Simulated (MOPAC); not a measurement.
# PM6-D3H4 run of C10H14 (tert-butylbenzene)

What is the adiabatic ionisation energy of C10H14 (tert-butylbenzene) at PM6-D3H4? 

The results are computed with MOPAC 23.2.5.

12 further runs of the same task are left out: 12 set aside as unsound or not needed.

**Measured values to compare with.**

CRC Handbook of Chemistry and Physics quotes, for the gas at 298.15 K: heat of formation -5.5 kcal/mol.

How close the calculation comes is told below.

**1. The structure to begin with**

The species is C10H14 (24 atoms), meant as a singlet with charge 0. As SMILES, `CC(C)(C)c1ccccc1`. All atoms were displaced at random from a relaxed shape. The run starts from this shape.

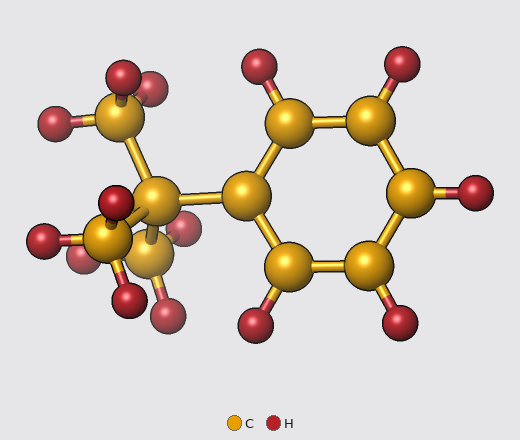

The structure, seen from a chosen angle (carbon amber, hydrogen red).

**2. A geometry optimisation at PM6-D3H4**

File calc.mop:

```
PM6-D3H4 EF GRADIENTS SINGLET DISP GNORM=0.05 PRECISE CYCLES=300 THREADS=1 AUX(PRECISION=6)
tert-butylbenzene

C     -0.134298 1    -1.484694 1    -1.552910 1
C     -0.443507 1    -1.028895 1    -0.134831 1
C      0.207652 1    -1.987753 1     0.913012 1
C     -1.964230 1    -1.094617 1     0.087088 1
C      0.108457 1     0.378299 1     0.047909 1
C      1.481140 1     0.608235 1    -0.090027 1
C      2.027611 1     1.836442 1     0.073286 1
C      1.227414 1     2.921328 1     0.374439 1
C     -0.145228 1     2.732008 1     0.538324 1
C     -0.678582 1     1.479875 1     0.362523 1
H     -0.566069 1    -2.494410 1    -1.715590 1
H      0.931428 1    -1.563625 1    -1.730365 1
H     -0.579431 1    -0.811474 1    -2.307251 1
H      0.032300 1    -1.629829 1     1.896689 1
H      1.300122 1    -2.026401 1     0.748270 1
H     -0.193616 1    -2.977480 1     0.781066 1
H     -2.224215 1    -0.785980 1     1.093911 1
H     -2.315332 1    -2.117695 1    -0.067358 1
H     -2.479555 1    -0.468030 1    -0.654305 1
H      2.129384 1    -0.257507 1    -0.333486 1
H      3.101465 1     1.971290 1    -0.076446 1
H      1.677432 1     3.910092 1     0.490419 1
H     -0.770829 1     3.558476 1     0.787422 1
H     -1.741512 1     1.351191 1     0.503623 1
```

Run with:

```
$ mopac calc.mop
```

calc.out:

```text
MOPAC v23.2.5
PM6-D3H4 CALCULATION RESULTS
[...]
 *  GNORM      - EXIT WHEN GRADIENT NORM DROPS BELOW 0.050
[...]
           Empirical Formula: C10 H14  =    24 atoms
      MOLECULAR POINT GROUP   :   Cs
[...]
 CYCLE:     1 TIME:   0.020 TIME LEFT:  2.00D  GRAD.:   118.635 HEAT:  19.28801
[...]
 CYCLE:    52 TIME:   0.008 TIME LEFT:  2.00D  GRAD.:     0.041 HEAT:  13.94741
[...]
     SCF FIELD WAS ACHIEVED
[...]
                              SUM =         13.94741 KCAL/MOL = FINAL HEAT OF FORMATION
          TOTAL ENERGY            =      -1415.15119 EV
          ELECTRONIC ENERGY       =      -8143.42441 EV
          CORE-CORE REPULSION     =       6728.27322 EV
          COSMO AREA              =        184.58 SQUARE ANGSTROMS
          COSMO VOLUME            =        194.74 CUBIC ANGSTROMS
          GRADIENT NORM           =          0.04064          =       0.00830 PER ATOM
          IONIZATION POTENTIAL    =          9.249570 EV
          HOMO LUMO ENERGIES (EV) =         -9.250  0.524
          NO. OF FILLED LEVELS    =         27
          MOLECULAR WEIGHT        =        134.2206         POINT GROUP:  Cs
[...]
                             CARTESIAN COORDINATES
   1    C       -0.137191202    -1.510218312    -1.570324814
   2    C       -0.451205955    -1.042384804    -0.130596107
   3    C        0.216680700    -1.977273580     0.904008119
   4    C       -1.980903454    -1.107394393     0.076012347
   5    C        0.111612170     0.371799464     0.056156367
   6    C        1.494585858     0.584735730    -0.098281460
   7    C        2.049309498     1.855031902     0.063493431
   8    C        1.232708341     2.944468216     0.383973099
   9    C       -0.139968347     2.746427127     0.539459474
  10    C       -0.695371630     1.471856876     0.376956899
  11    H       -0.611965499    -2.495835529    -1.762285171
  12    H        0.957398126    -1.610479335    -1.725270244
  13    H       -0.533340620    -0.766399902    -2.296098436
[...]
              NET ATOMIC CHARGES AND DIPOLE CONTRIBUTIONS
  ATOM NO.   TYPE          CHARGE      No. of ELECS.   s-Pop       p-Pop
    1          C          -0.516415        4.5164     1.10183     3.41459
    2          C           0.219636        3.7804     1.07481     2.70556
    3          C          -0.516456        4.5165     1.10185     3.41461
    4          C          -0.519743        4.5197     1.10194     3.41780
    5          C          -0.000462        4.0005     1.11195     2.88851
    6          C          -0.182844        4.1828     1.10765     3.07520
    7          C          -0.128763        4.1288     1.10499     3.02377
    8          C          -0.168792        4.1688     1.10457     3.06423
    9          C          -0.127935        4.1279     1.10531     3.02262
   10          C          -0.186503        4.1865     1.10742     3.07908
   11          H           0.154845        0.8452     0.84515
   12          H           0.154647        0.8454     0.84535
[...]
 DIPOLE           X         Y         Z       TOTAL
 POINT-CHG.    -0.260    -0.597    -0.075     0.655
 HYBRID         0.020    -0.009    -0.005     0.023
 SUM           -0.240    -0.606    -0.080     0.657
[...]
 * JOB ENDED NORMALLY *
[...]
```

Wall time 0.59 s (1 thread of AMD EPYC 7R43 (Zen 3), shared host).

The path in brief:

```csv
step,energy from the first frame kept (eV),largest force (eV/Å)
0,0.0000,2.7664
3,-0.2006,0.8852
6,-0.2247,0.2939
9,-0.2283,0.1867
12,-0.2298,0.0785
15,-0.2302,0.0419
18,-0.2304,0.0413
21,-0.2306,0.0142
24,-0.2308,0.0261
27,-0.2310,0.0164
30,-0.2312,0.0185
33,-0.2314,0.0182
36,-0.2315,0.0142
39,-0.2316,0.0041
42,-0.2316,0.0017
45,-0.2316,0.0013
48,-0.2316,0.0010
51,-0.2316,0.0006
```

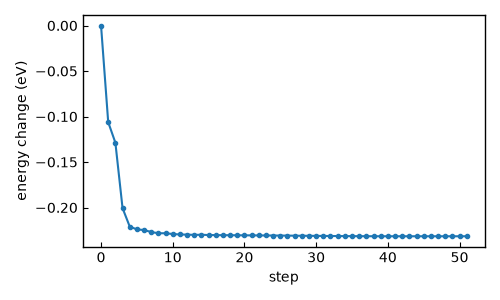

Energy along the run.

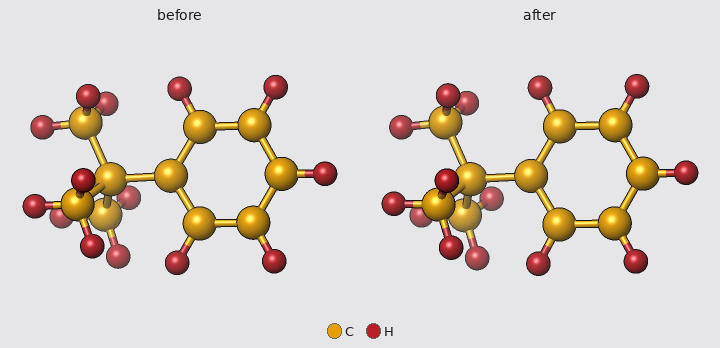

Before and after, at one scale.

After the run. Some bond lengths: C1–C2 1.546 Å, C2–C3 1.546 Å, C2–C4 1.545 Å, C2–C5 1.533 Å, C5–C6 1.408 Å, C6–C7 1.396 Å, C7–C8 1.399 Å, C8–C9 1.396 Å, C5–C10 1.402 Å, C9–C10 1.400 Å, C1–H11 1.111 Å, C1–H12 1.110 Å, C1–H13 1.112 Å, C3–H14 1.112 Å, C3–H15 1.110 Å, C3–H16 1.111 Å. Some angles: C1–C2–C3 110.6°, C1–C2–C4 108.2°, C1–C2–C5 108.5°, C3–C2–C4 108.2°, C3–C2–C5 108.5°, C4–C2–C5 112.7°, C2–C5–C6 119.1°, C2–C5–C10 122.7°, C6–C5–C10 118.2°, C5–C6–C7 121.0°.

**3. The doublet cation: a geometry optimisation at PM6-D3H4**

File run.mop:

```
PM6-D3H4 UHF CHARGE=1 GNORM=0.05 DOUBLET CYCLES=300 DISP THREADS=1 AUX(PRECISION=6)
PM6-D3H4 optimise

C     -0.137191 1    -1.510218 1    -1.570325 1
C     -0.451206 1    -1.042385 1    -0.130596 1
C      0.216681 1    -1.977274 1     0.904008 1
C     -1.980903 1    -1.107394 1     0.076012 1
C      0.111612 1     0.371799 1     0.056156 1
C      1.494586 1     0.584736 1    -0.098281 1
C      2.049309 1     1.855032 1     0.063493 1
C      1.232708 1     2.944468 1     0.383973 1
C     -0.139968 1     2.746427 1     0.539459 1
C     -0.695372 1     1.471857 1     0.376957 1
H     -0.611965 1    -2.495836 1    -1.762285 1
H      0.957398 1    -1.610479 1    -1.725270 1
H     -0.533341 1    -0.766400 1    -2.296098 1
H      0.075471 1    -1.560184 1     1.925328 1
H      1.304682 1    -2.074810 1     0.706674 1
H     -0.242049 1    -2.987685 1     0.856055 1
H     -2.245605 1    -0.791441 1     1.107947 1
H     -2.334239 1    -2.151896 1    -0.070111 1
H     -2.499203 1    -0.458306 1    -0.662107 1
H      2.152559 1    -0.245441 1    -0.347512 1
H      3.121611 1     1.998067 1    -0.060213 1
H      1.663934 1     3.934757 1     0.510353 1
H     -0.785874 1     3.586967 1     0.788903 1
H     -1.769538 1     1.361323 1     0.506919 1
```

Run with:

```
$ mopac run.mop
```

run.out, shortened:

```text
MOPAC v23.2.5
PM6-D3H4 CALCULATION RESULTS
[...]
 *  GNORM      - EXIT WHEN GRADIENT NORM DROPS BELOW 0.050
[...]
           Empirical Formula: C10 H14  =    24 atoms
      MOLECULAR POINT GROUP   :   Cs
[...]
 CYCLE:     1 TIME:   0.074 TIME LEFT:  2.00D  GRAD.:   131.039 HEAT:  215.7522
[...]
 CYCLE:    38 TIME:   0.012 TIME LEFT:  2.00D  GRAD.:     0.050 HEAT:  211.1079
[...]
     SCF FIELD WAS ACHIEVED
[...]
                              SUM =        211.10786 KCAL/MOL = FINAL HEAT OF FORMATION
          TOTAL ENERGY            =      -1406.60412 EV
          ELECTRONIC ENERGY       =      -8112.20916 EV
          CORE-CORE REPULSION     =       6705.60504 EV
          COSMO AREA              =        186.31 SQUARE ANGSTROMS
          COSMO VOLUME            =        196.56 CUBIC ANGSTROMS
          GRADIENT NORM           =          0.04959          =       0.01012 PER ATOM
          IONIZATION POTENTIAL    =         14.989842 EV
          ALPHA SOMO LUMO (EV)    =        -14.990 -5.844
          BETA  SOMO LUMO (EV)    =        -15.402 -7.832
          NO. OF ALPHA ELECTRONS  =         27
          NO. OF BETA  ELECTRONS  =         26
          MOLECULAR WEIGHT        =        134.2206         POINT GROUP:  Cs
[...]
                             CARTESIAN COORDINATES
[...]
              NET ATOMIC CHARGES AND DIPOLE CONTRIBUTIONS
  ATOM NO.   TYPE          CHARGE      No. of ELECS.   s-Pop       p-Pop
    1          C          -0.510415        4.5104     1.10327     3.40714
    2          C           0.148328        3.8517     1.08484     2.76684
    3          C          -0.510402        4.5104     1.10330     3.40710
    4          C          -0.522624        4.5226     1.10205     3.42057
    5          C           0.270484        3.7295     1.17980     2.54972
    6          C          -0.148702        4.1487     1.13463     3.01407
    7          C          -0.129753        4.1298     1.12294     3.00681
    8          C           0.054211        3.9458     1.15217     2.79362
    9          C          -0.094558        4.0946     1.12666     2.96790
   10          C          -0.185823        4.1858     1.13094     3.05488
   11          H           0.197352        0.8026     0.80265
   12          H           0.169450        0.8306     0.83055
[...]
                    (S**2)  =    0.811816
[...]
 * JOB ENDED NORMALLY *
[...]
```

Run time: 0.85 s. Hardware: 1 thread of AMD EPYC 7R43 (Zen 3), shared host.

Steps, from the record of the run:

```csv
step,energy from the first frame kept (eV),largest force (eV/Å)
0,0.0000,2.6987
2,-0.0049,3.2892
4,-0.1493,1.6401
6,-0.1973,0.1392
8,-0.1983,0.2009
10,-0.1993,0.1875
12,-0.2006,0.0518
14,-0.2007,0.0782
16,-0.2009,0.0487
18,-0.2011,0.0340
20,-0.2012,0.0183
22,-0.2013,0.0136
24,-0.2013,0.0134
26,-0.2013,0.0151
28,-0.2014,0.0049
30,-0.2014,0.0033
32,-0.2014,0.0027
34,-0.2014,0.0014
36,-0.2014,0.0010
37,-0.2014,0.0010
```

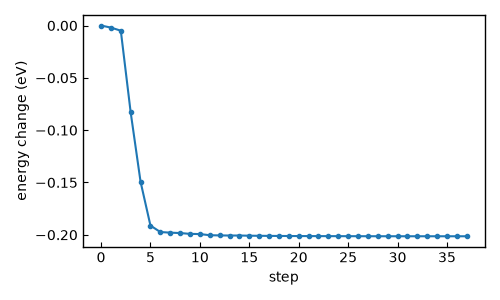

Energy along the run.

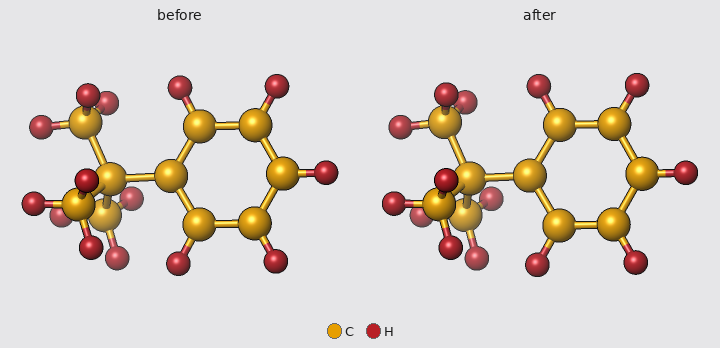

Before and after, at one scale.

After the run. Some bond lengths: C1–C2 1.544 Å, C2–C3 1.544 Å, C2–C4 1.536 Å, C2–C5 1.520 Å, C5–C6 1.452 Å, C6–C7 1.371 Å, C7–C8 1.424 Å, C8–C9 1.431 Å, C5–C10 1.442 Å, C9–C10 1.370 Å, C1–H11 1.120 Å, C1–H12 1.111 Å, C1–H13 1.113 Å, C3–H14 1.113 Å, C3–H15 1.111 Å, C3–H16 1.120 Å. Some angles: C1–C2–C3 111.2°, C1–C2–C4 109.2°, C1–C2–C5 107.1°, C3–C2–C4 109.3°, C3–C2–C5 107.1°, C4–C2–C5 112.9°, C2–C5–C6 119.7°, C2–C5–C10 123.0°, C6–C5–C10 117.4°, C5–C6–C7 121.2°.

**4. What came out**

At PM6-D3H4:

```
                                                               quantity           value
                               run 1, PM6-D3H4: total energy at the end    -52.00585 Eh
                                         run 1, PM6-D3H4: dipole moment          0.66 D
                                           run 1, PM6-D3H4: HOMO energy        -9.25 eV
                                           run 1, PM6-D3H4: LUMO energy         0.52 eV
                                         run 1, PM6-D3H4: HOMO–LUMO gap         9.77 eV
                                     run 1, PM6-D3H4: dispersion energy   -15.12 kJ/mol
                                     run 1, PM6-D3H4: heat of formation   13.9 kcal/mol
                                doublet cation: total energy at the end    -51.69175 Eh
                             doublet cation: HOMO energy (over α and β)       -14.99 eV
                             doublet cation: LUMO energy (over α and β)        -7.83 eV
                                      doublet cation: dispersion energy   -15.07 kJ/mol
                                      doublet cation: heat of formation  211.1 kcal/mol
                                                   doublet cation: ⟨S²⟩           0.812
adiabatic ionisation energy (to the doublet cation, no zero-point term)        8.550 eV
```

What this shows: The adiabatic ionisation energy (to the doublet cation, no zero-point term) is 8.55 eV (197 kcal/mol). The optimisation (run 1, PM6-D3H4) took 51 steps and changed the energy by -0.232 eV. The measured heat of formation at 298 K is -5.5 kcal/mol (CRC Handbook of Chemistry and Physics); the method is off by +19.4 kcal/mol. The optimisation (doublet cation) took 37 steps and changed the energy by -0.201 eV.
